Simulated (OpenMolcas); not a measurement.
## Multiconfigurational calculation for V²⁺

V²⁺, among 4 point charges of −1.25 e at 2.05 Å, tetrahedron (Td), whose field is part of the energies. Computed at this level: state-averaged SS-CASPT2, IPEA shift 0.25, imaginary shift 0.1 hartree, closed shells 3s 3p correlated, active space 3 electrons in the shell 3d, basis ANO-RCC-VDZP, DKH2 scalar Hamiltonian, spin-orbit coupling by RASSI with atomic mean-field integrals (OpenMolcas).

Summary:

```tsv
quantity	value
outcome	converged; degenerate states are split by up to 467 cm⁻¹
energy of the lowest spin-free term	−950.25364 hartree
energy of the lowest spin-orbit level	−950.25449 hartree
CASPT2 correlation energy	−0.2430 hartree
largest spread among components of a term	467.2 cm⁻¹
lowest reference weight	0.926
hardware	1 CPU thread, shared host
wall time	5 s
```

Notes:

The components of ⁴T2, which symmetry makes degenerate, are split by 467 cm⁻¹ in CASPT2, and those of 7 more by over 50 cm⁻¹. This is an artefact; the levels of such states rest on averages and are uncertain by about as much. To bear in mind: point charges lack covalency, field too small at true ligand charges.

The input:
```
&GATEWAY
Coord
1

V 0.0 0.0 0.0
Basis=ANO-RCC-VDZP
Group=NoSym
NoMove
AngMom=0.0 0.0 0.0
AMFI
XField
4 Angstrom 0
1.183568 1.183568 1.183568 -1.250000
1.183568 -1.183568 -1.183568 -1.250000
-1.183568 1.183568 -1.183568 -1.250000
-1.183568 -1.183568 1.183568 -1.250000
&SEWARD
&RASSCF
FileOrb=start.orb
Symmetry=1
Spin=4
nActEl=3 0 0
Inactive=9
Ras2=5
CIRoot=10 10 1
SDav=10
CIMx=300
Iter=120 100
PrWF=0.3
OrbListing=Nothing
MaxOrb=0
>>> COPY $Project.JobIph JOB001
&RASSCF
FileOrb=start.orb
Symmetry=1
Spin=2
nActEl=3 0 0
Inactive=9
Ras2=5
CIRoot=40 40 1
SDav=40
CIMx=300
Iter=120 100
PrWF=0.3
OrbListing=Nothing
MaxOrb=0
>>> COPY $Project.JobIph JOB002
&RASSI
NrOfJobIphs=2 10 40
1 2 3 4 5 6 7 8 9 10
1 2 3 4 5 6 7 8 9 10 11 12 13 14 15 16 17 18 19 20 21 22 23 24 25 26 27
28 29 30 31 32 33 34 35 36 37 38 39 40
IphNames
JOB001
JOB002
EJob
SpinOrbit
DIPRint=1.0
SOCoupling=1000.0
Subsets=2
Property=9
'ANGMOM' 1 'ANGMOM' 2 'ANGMOM' 3 'MLTPL  1' 1 'MLTPL  1' 2 'MLTPL  1' 3
'AMFI' 1 'AMFI' 2 'AMFI' 3
SOProperty=3
'ANGMOM' 1 'ANGMOM' 2 'ANGMOM' 3
>>> COPY JOB001 $Project.JobIph
&CASPT2
Multistate=10 1 2 3 4 5 6 7 8 9 10
NoMult
Frozen=5
IPEA=0.25
Imaginary=0.1
MaxIter=60
WThr=0.0 0.3 0.05
PrWF=0.5
NoMix
>>> COPY JOB002 $Project.JobIph
&CASPT2
Multistate=40 1 2 3 4 5 6 7 8 9 10 11 12 13 14 15 16 17 18 19 20 21 22
23 24 25 26 27 28 29 30 31 32 33 34 35 36 37 38 39 40
NoMult
Frozen=5
IPEA=0.25
Imaginary=0.1
MaxIter=60
WThr=0.0 0.3 0.05
PrWF=0.5
NoMix
```

The file start.orb holds starting orbitals from an earlier step. A driver script formed the levels outside the program, from RASSI's spin-orbit matrix and the CASPT2 energies (for multi-state variants, the effective Hamiltonian), averaged over the components of each term or state. The log and the time are those of the CASPT2 step.

Launched with:
```bash
OMP_NUM_THREADS=1 MOLCAS_MEM=1689 MOLCAS_PROJECT=a pymolcas a.inp > a.log  # once for each step of the input, in one work folder
```

Output (extracts):
```
--- CASPT2 ---
Orbital specifications:
      -----------------------

      Symmetry species                           1
                                                 a
      Frozen orbitals                            5
      Inactive orbitals                          4
      Active orbitals                            5
      Secondary orbitals                        20
      Deleted orbitals                           0
      Number of basis functions                 34
Type of calculation                        SS-CASPT2
      Fock operator                              state-specific
      IPEA shift                                 0.25
      Real shift                                 0.00
      Imaginary shift                            0.10
      The input orbitals will be transformed to quasi-canonical
Reference energy:        -950.0105891553
      E2 (Non-variational):      -0.2426663176
      Shift correction:          -0.0002545995
      E2 (Variational):          -0.2429209171
      Total energy:            -950.2535100724
      Residual norm:              0.0000009902
      Reference weight:           0.94874
      Contributions to the CASPT2 correlation energy
      Active & Virtual Only:         -0.0198063332
      One Inactive Excited:          -0.1026094372
      Two Inactive Excited:          -0.1202505472
Reference energy:        -950.0105891553
      E2 (Non-variational):      -0.2428242904
      Shift correction:          -0.0002667849
      E2 (Variational):          -0.2430910754
      Total energy:            -950.2536802307
      Residual norm:              0.0000009950
      Reference weight:           0.94852
      Contributions to the CASPT2 correlation energy
      Active & Virtual Only:         -0.0198762572
      One Inactive Excited:          -0.1026640259
      Two Inactive Excited:          -0.1202840074
::    CASPT2 Root  1     Total energy:   -950.25351007
::    CASPT2 Root  2     Total energy:   -950.25368023
::    CASPT2 Root  3     Total energy:   -950.25372257
::    CASPT2 Root  4     Total energy:   -950.24938157
::    CASPT2 Root  5     Total energy:   -950.24865652
::    CASPT2 Root  6     Total energy:   -950.24725300
::    CASPT2 Root  7     Total energy:   -950.23508355
::    CASPT2 Root  8     Total energy:   -950.19504645
::    CASPT2 Root  9     Total energy:   -950.19405839
::    CASPT2 Root 10     Total energy:   -950.19498690
--- CASPT2 ---
Orbital specifications:
      -----------------------

      Symmetry species                           1
                                                 a
      Frozen orbitals                            5
      Inactive orbitals                          4
      Active orbitals                            5
      Secondary orbitals                        20
      Deleted orbitals                           0
      Number of basis functions                 34
Type of calculation                        SS-CASPT2
      Fock operator                              state-specific
      IPEA shift                                 0.25
      Real shift                                 0.00
      Imaginary shift                            0.10
      The input orbitals will be transformed to quasi-canonical
Reference energy:        -949.9450120686
      E2 (Non-variational):      -0.2499187012
      Shift correction:          -0.0002078839
      E2 (Variational):          -0.2501265851
      Total energy:            -950.1951386537
      Residual norm:              0.0000006272
      Reference weight:           0.94791
      Contributions to the CASPT2 correlation energy
      Active & Virtual Only:         -0.0229960774
      One Inactive Excited:          -0.1050856069
      Two Inactive Excited:          -0.1218370170
Reference energy:        -949.9450120686
      E2 (Non-variational):      -0.2499063865
      Shift correction:          -0.0001900716
      E2 (Variational):          -0.2500964582
      Total energy:            -950.1951085268
      Residual norm:              0.0000006355
      Reference weight:           0.94794
      Contributions to the CASPT2 correlation energy
      Active & Virtual Only:         -0.0229887932
      One Inactive Excited:          -0.1050815063
      Two Inactive Excited:          -0.1218360871
::    CASPT2 Root  1     Total energy:   -950.19513865
::    CASPT2 Root  2     Total energy:   -950.19510853
::    CASPT2 Root  3     Total energy:   -950.19874673
::    CASPT2 Root  4     Total energy:   -950.19907887
::    CASPT2 Root  5     Total energy:   -950.19912380
::    CASPT2 Root  6     Total energy:   -950.19659854
::    CASPT2 Root  7     Total energy:   -950.19645008
::    CASPT2 Root  8     Total energy:   -950.19677266
::    CASPT2 Root  9     Total energy:   -950.19536814
::    CASPT2 Root 10     Total energy:   -950.18283445
::    CASPT2 Root 11     Total energy:   -950.18228353
::    CASPT2 Root 12     Total energy:   -950.18292779
::    CASPT2 Root 13     Total energy:   -950.17460494
::    CASPT2 Root 14     Total energy:   -950.17455033
::    CASPT2 Root 15     Total energy:   -950.17445620
::    CASPT2 Root 16     Total energy:   -950.17591417
::    CASPT2 Root 17     Total energy:   -950.17596744
::    CASPT2 Root 18     Total energy:   -950.17598151
::    CASPT2 Root 19     Total energy:   -950.17279328
::    CASPT2 Root 20     Total energy:   -950.17253636
::    CASPT2 Root 21     Total energy:   -950.16756629
::    CASPT2 Root 22     Total energy:   -950.16755871
::    CASPT2 Root 23     Total energy:   -950.16755987
::    CASPT2 Root 24     Total energy:   -950.17608226
::    CASPT2 Root 25     Total energy:   -950.17583165
::    CASPT2 Root 26     Total energy:   -950.17411497
::    CASPT2 Root 27     Total energy:   -950.17404890
::    CASPT2 Root 28     Total energy:   -950.17404923
::    CASPT2 Root 29     Total energy:   -950.12241156
::    CASPT2 Root 30     Total energy:   -950.12240600
```

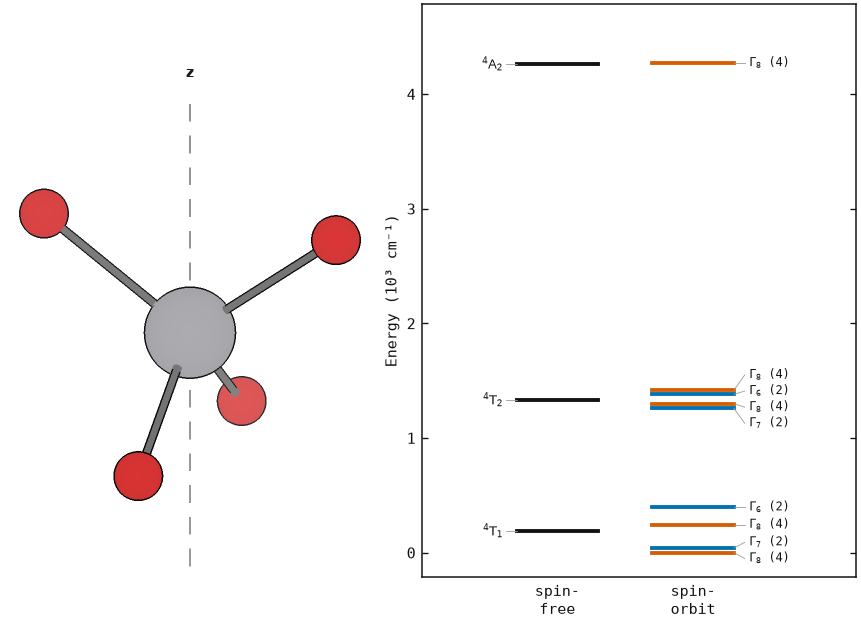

Figure 1. V²⁺ (3d³) among 4 point charges of −1.25 e at 2.05 Å, arranged as: tetrahedron (Td), with its levels. Labels give the representation in O, Td, D4 or D3 as the site allows (double group for half-integer spin) where it could be assigned and, in brackets, the degeneracy; spin-free states, where drawn, share the zero of the spin-orbit levels. The ground level is Γ₈, 4-fold degenerate, 100 % from states of spin multiplicity 4. The next level lies at 40 cm⁻¹ (Γ₇). The lowest spin-free state is ⁴T₁, from the free-ion F term; of the same spin there follow at 1,140 cm⁻¹ (⁴T₂) and 4,070 cm⁻¹ (⁴A₂) above it.
